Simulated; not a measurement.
# BSiP (quintet): wave-function methods side by side, cc-pVDZ

Aim: climb from Hartree-Fock through coupled cluster and multireference methods for BSiP (quintet) at one geometry and basis, and see what each rung misses.

Method: cc-pVDZ, core rule «outside noble gas», up to 11 orbitals frozen; program: unnamed code, Gaussian basis.

To be run: UHF; CCSD(T) on ROHF; CCSD(T) on UHF; BCCD(T) on ROHF; CISD as a restricted active space (open shells left free, so some higher excitations enter); CCSDT(Q) on ROHF; CCSDT(Q) on UHF; CASSCF and MRCISD+Q, 10 electrons in 11 orbitals; CASSCF and NEVPT4(SD), 10 electrons in 11 orbitals; CASSCF and NEVPT2, 10 electrons in 11 orbitals.

24 further runs of the same task are left out: 1 for a known fault of the program, 10 that didn't finish, 13 set aside as unsound or not needed. Runs told in other sessions of the task aren't counted.

## 1. What is computed

The geometry is a PBE0/def2-TZVP stationary point (not a proven minimum) of the parent state, kept for this charge and spin.

3 atoms, charge 0, spin multiplicity 5.

Atoms are counted from 1 here; the program's logs count them from 0.

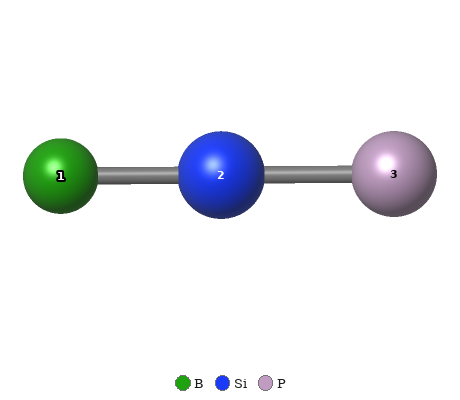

The structure; boron green, silicon blue, phosphorus pink; atoms are numbered from 1 in the order of the file.

In the tables R marks a restricted open-shell determinant and U an unrestricted one; 'valence' is the active space of 10 electrons in 11 orbitals; energies count from the table's Hartree-Fock row.

## 2. UHF

Input file in.yaml:

```yaml
crystal:
  periodic: [false, false, false]
  atoms:
    - {symbol: B, position_ang: [0.000000, 0.000000, 1.909700]}
    - {symbol: Si, position_ang: [0.000000, 0.000000, 0.048400]}
    - {symbol: P, position_ang: [0.000000, 0.000000, -1.958100]}
basis:
  gaussian: {orbitals: cc-pVDZ}
magnetization: {spin_polarized: true, initial_magnetization: 4}
hamiltonian: {xc: hf}
output: {orbitals: {seedname: orbitals}}
```

On the command line:

```console
$ dft run in.yaml --threads 1 --pin off --events-out ev --progress --plain --max-ram 2393MiB
```

Output:

```text
Functional definition: HF
  name "HF"
  cite "Fock, Z. Phys. 61, 126 (1930) doi:10.1007/BF01340294"
  parent pbe
  exchange = exact_x
  correlation = 0
510 factors; integrals over basis functions are off by at most 1.1e-3 eV
mean field evaluation 1: about -17798.3527 eV, gradient 7.5e0 eV
mean field evaluation 2: about -17798.6345 eV, gradient 7.9e0 eV
mean field evaluation 4: about -17800.4513 eV, gradient 2.8e0 eV
mean field evaluation 8: about -17800.8296 eV, gradient 5.1e-1 eV
mean field evaluation 16: about -17800.8397 eV, gradient 2.2e-5 eV
mean field evaluation 32: about -17795.6082 eV, gradient 1.4e1 eV
mean field evaluation 64: about -17800.4451 eV, gradient 2.8e0 eV
mean field -17800.83965057 eV, -654.1687913159 hartree, gradient 2.2e-5 eV, S^2 6.101777; 0 other end points of the search recorded, 0 dependent functions left out
reference -17800.83965057 eV, -654.1687913159 hartree; 19, 15 occupied and 31, 35 virtual orbitals, 510 factors
Total energy: -17800.83965057 eV, -654.1687913159 hartree
```

It took 0.93 s on 1 thread of Arm Neoverse V1, shared host.

From the report: ⟨S²⟩ of the determinant 6.102 (pure quintet: 6.00).

## 3. CCSD(T) on ROHF

Changes to in.yaml since step 2:

```diff
@@ -8,4 +8,3 @@
   gaussian: {orbitals: cc-pVDZ}
-magnetization: {spin_polarized: true, initial_magnetization: 4}
-hamiltonian: {xc: hf}
-output: {orbitals: {seedname: orbitals}}
+magnetization: {spin_polarized: false, initial_magnetization: 4}
+correlation: {method: ccsd_t, electrons: outside_noble_gas}
```

Same command.

Output, cut to the lines that bear on the results:

```text
Functional definition: HF
  name "HF"
  cite "Fock, Z. Phys. 61, 126 (1930) doi:10.1007/BF01340294"
  parent pbe
[...]
510 factors; integrals over basis functions are off by at most 1.1e-3 eV
[...]
mean field -17800.63062800 eV, -654.1611098781 hartree, gradient 2.9e-6 eV, S^2 6.000000; 7 other end points of the search recorded, 0 dependent functions left out
[...]
determinant -17800.63062800 eV, -654.1611098781 hartree, with singles and doubles -17807.21404837 eV, -654.4030461142 hartree
determinant -17798.56226648 eV, -654.0850989942 hartree, with singles and doubles -17805.43850423 eV, -654.3377960709 hartree
determinant -17798.21280872 eV, -654.0722566584 hartree, with singles and doubles -17805.22307140 eV, -654.3298790603 hartree
determinant -17797.60939537 eV, -654.0500816271 hartree, with singles and doubles -17804.18937272 eV, -654.2918913343 hartree
11 core orbitals not correlated: weight in the atoms' cores, before any rotation towards them, 1.000 or more for the frozen orbitals, at most 0.000 for the correlated occupied ones
reference -17800.63062800 eV, -654.1611098781 hartree; 8, 4 occupied and 31, 35 virtual orbitals, 510 factors
second order -5.51080626 eV of doubles, -0.08482019 eV of singles
cycle   1  -6.58477920 eV  change   -1.4e-3 eV  update   3.3e-3
[...]
cycle   9  -6.58865622 eV  change    4.9e-6 eV  update   6.5e-6
perturbative correction -0.34347020 eV, -0.0126222969 hartree
Total energy: -17807.56275442 eV, -654.4158608252 hartree
```

Run time: 6 s. Hardware: 1 thread of Arm Neoverse V1, shared host.

From the report: correlation -6.9321 eV; T1 0.044; largest double amplitude 0.07.

## 4. CCSD(T) on UHF

Changes to in.yaml since step 3:

```diff
@@ -8,3 +8,3 @@
   gaussian: {orbitals: cc-pVDZ}
-magnetization: {spin_polarized: false, initial_magnetization: 4}
+magnetization: {spin_polarized: true, initial_magnetization: 4}
 correlation: {method: ccsd_t, electrons: outside_noble_gas}
```

Launched as before.

Output, cut to the lines that bear on the results:

```text
Functional definition: HF
  name "HF"
  cite "Fock, Z. Phys. 61, 126 (1930) doi:10.1007/BF01340294"
  parent pbe
[...]
510 factors; integrals over basis functions are off by at most 1.1e-3 eV
[...]
mean field -17800.83965057 eV, -654.1687913159 hartree, gradient 2.1e-6 eV, S^2 6.101778; 11 other end points of the search recorded, 0 dependent functions left out
determinant -17800.83965057 eV, -654.1687913159 hartree, with singles and doubles -17807.23145092 eV, -654.4036856464 hartree
determinant -17799.01587916 eV, -654.1017689527 hartree, with singles and doubles -17805.43322814 eV, -654.3376021779 hartree
determinant -17798.99582638 eV, -654.1010320267 hartree, with singles and doubles -17805.63640591 eV, -654.3450688235 hartree
determinant -17798.95158094 eV, -654.0994060370 hartree, with singles and doubles -17805.44761337 eV, -654.3381308255 hartree
determinant -17798.70763793 eV, -654.0904412965 hartree, with singles and doubles -17805.25650363 eV, -654.3311076722 hartree
determinant -17797.85364829 eV, -654.0590577562 hartree, with singles and doubles -17804.19107266 eV, -654.2919538060 hartree
11 core orbitals not correlated: weight in the atoms' cores, before any rotation towards them, 1.000 or more for the frozen orbitals, at most 0.000 for the correlated occupied ones
reference -17800.83965057 eV, -654.1687913159 hartree; 8, 4 occupied and 31, 35 virtual orbitals, 510 factors
second order -5.33474890 eV of doubles, -0.00000000 eV of singles
cycle   1  -6.39264824 eV  change   -8.5e-4 eV  update   1.9e-3
[...]
cycle   9  -6.39455897 eV  change    1.7e-6 eV  update   6.2e-6
perturbative correction -0.32513970 eV, -0.0119486637 hartree
Total energy: -17807.55934924 eV, -654.4157356872 hartree
```

It took 7.5 s on 1 thread of Arm Neoverse V1, shared host.

From the report: ⟨S²⟩ of the determinant 6.102 (pure quintet: 6.00); correlation -6.7197 eV; T1 0.034; largest double amplitude 0.07.

## 5. BCCD(T) on ROHF

Changes to in.yaml since step 4:

```diff
@@ -8,3 +8,3 @@
   gaussian: {orbitals: cc-pVDZ}
-magnetization: {spin_polarized: true, initial_magnetization: 4}
-correlation: {method: ccsd_t, electrons: outside_noble_gas}
+magnetization: {spin_polarized: false, initial_magnetization: 4}
+correlation: {method: bccd_t, electrons: outside_noble_gas}
```

Launched as before.

Output, cut to the lines that bear on the results:

```text
Functional definition: HF
  name "HF"
  cite "Fock, Z. Phys. 61, 126 (1930) doi:10.1007/BF01340294"
  parent pbe
[...]
510 factors; integrals over basis functions are off by at most 1.1e-3 eV
[...]
mean field -17800.63062800 eV, -654.1611098781 hartree, gradient 2.9e-6 eV, S^2 6.000000; 7 other end points of the search recorded, 0 dependent functions left out
[...]
determinant -17800.63062800 eV, -654.1611098781 hartree, with singles and doubles -17807.21404837 eV, -654.4030461142 hartree
determinant -17798.56226648 eV, -654.0850989942 hartree, with singles and doubles -17805.43850423 eV, -654.3377960709 hartree
determinant -17798.21280872 eV, -654.0722566584 hartree, with singles and doubles -17805.22307140 eV, -654.3298790603 hartree
determinant -17797.60939537 eV, -654.0500816271 hartree, with singles and doubles -17804.18937272 eV, -654.2918913343 hartree
11 core orbitals not correlated: weight in the atoms' cores, before any rotation towards them, 1.000 or more for the frozen orbitals, at most 0.000 for the correlated occupied ones
reference -17800.63062800 eV, -654.1611098781 hartree; 8, 4 occupied and 31, 35 virtual orbitals, 510 factors
second order -5.51080626 eV of doubles, -0.08482019 eV of singles
cycle   1  -6.57586478 eV  change    7.6e-3 eV  update   2.1e-2
[...]
cycle  12  -6.57688398 eV  change    5.2e-6 eV  update   7.6e-6
perturbative correction -0.35487974 eV, -0.0130415899 hartree
Total energy: -17807.56239172 eV, -654.4158474963 hartree
```

Wall time 6.5 s (1 thread of Arm Neoverse V1, shared host).

From the report: correlation -6.9318 eV; largest double amplitude 0.07.

## 6. CISD as a restricted active space (open shells left free, so some higher excitations enter)

Changes to in.yaml since step 5:

```diff
@@ -9,2 +9,2 @@
 magnetization: {spin_polarized: false, initial_magnetization: 4}
-correlation: {method: bccd_t, electrons: outside_noble_gas}
+correlation: {active_space: {ras: {orbitals: [4, 4, 31], electrons: 12, max_holes: 2, max_particles: 2}, fixed_orbitals: true}}
```

Launched as before.

Output:

```text
Functional definition: HF
  name "HF"
  cite "Fock, Z. Phys. 61, 126 (1930) doi:10.1007/BF01340294"
  parent pbe
  exchange = exact_x
  correlation = 0
510 factors; integrals over basis functions are off by at most 1.1e-3 eV
mean field evaluation 1: about -17798.4044 eV, gradient 8.0e0 eV
mean field evaluation 2: about -17798.6697 eV, gradient 8.8e0 eV
mean field evaluation 4: about -17800.3370 eV, gradient 3.1e0 eV
mean field evaluation 8: about -17800.6109 eV, gradient 8.0e-1 eV
mean field evaluation 16: about -17800.6306 eV, gradient 1.3e-6 eV
mean field evaluation 32: about -17800.6203 eV, gradient 2.1e-1 eV
mean field evaluation 64: about -17798.5598 eV, gradient 6.7e-1 eV
mean field -17800.63062800 eV, -654.1611098781 hartree, gradient 2.9e-6 eV, S^2 6.000000; 5 other end points of the search recorded, 0 dependent functions left out
reference -17800.63062800 eV, -654.1611098781 hartree; 19, 15 occupied and 31, 35 virtual orbitals, 510 factors
state -17806.59869937 eV, -654.3804324556 hartree
Total energy: -17806.59869937 eV, -654.3804324556 hartree
```

It took 15 s on 1 thread of Arm Neoverse V1, shared host.

From the report: 104,517 determinants.

## 7. CCSDT(Q) on ROHF

Changes to in.yaml since step 6:

```diff
@@ -9,2 +9,2 @@
 magnetization: {spin_polarized: false, initial_magnetization: 4}
-correlation: {active_space: {ras: {orbitals: [4, 4, 31], electrons: 12, max_holes: 2, max_particles: 2}, fixed_orbitals: true}}
+correlation: {method: ccsdt_q, electrons: outside_noble_gas}
```

Same command.

Output, cut to the lines that bear on the results:

```text
Functional definition: HF
  name "HF"
  cite "Fock, Z. Phys. 61, 126 (1930) doi:10.1007/BF01340294"
  parent pbe
[...]
912 factors; integrals over basis functions are off by at most 1.4e-7 eV
[...]
mean field -17800.63066939 eV, -654.1611113992 hartree, gradient 3.0e-6 eV, S^2 6.000000; 7 other end points of the search recorded, 0 dependent functions left out
[...]
determinant -17800.63066939 eV, -654.1611113992 hartree, with singles and doubles -17807.21409136 eV, -654.4030476944 hartree
determinant -17798.56230709 eV, -654.0851004867 hartree, with singles and doubles -17805.43854647 eV, -654.3377976231 hartree
determinant -17798.21285440 eV, -654.0722583373 hartree, with singles and doubles -17805.22311065 eV, -654.3298805028 hartree
determinant -17797.60942402 eV, -654.0500826800 hartree, with singles and doubles -17804.18940882 eV, -654.2918926613 hartree
11 core orbitals not correlated: weight in the atoms' cores, before any rotation towards them, 1.000 or more for the frozen orbitals, at most 0.000 for the correlated occupied ones
reference -17800.63066939 eV, -654.1611113992 hartree; 8, 4 occupied and 31, 35 virtual orbitals, 912 factors
second order -5.51081282 eV of doubles, -0.08481980 eV of singles
cycle   1  -6.20433438 eV  change   -6.1e-1 eV  update   1.1e-1
[...]
cycle  24  -6.99561405 eV  change   -6.2e-7 eV  update   6.6e-7
perturbative correction -0.03158086 eV, -0.0011605754 hartree
Total energy: -17807.65786431 eV, -654.4193560493 hartree
```

It took 47 s on 1 thread of Arm Neoverse V1, shared host; peak memory 0.6 GiB.

From the report: correlation -7.0272 eV; T1 0.049; largest double amplitude 0.09.

[end of part 1 of 2]
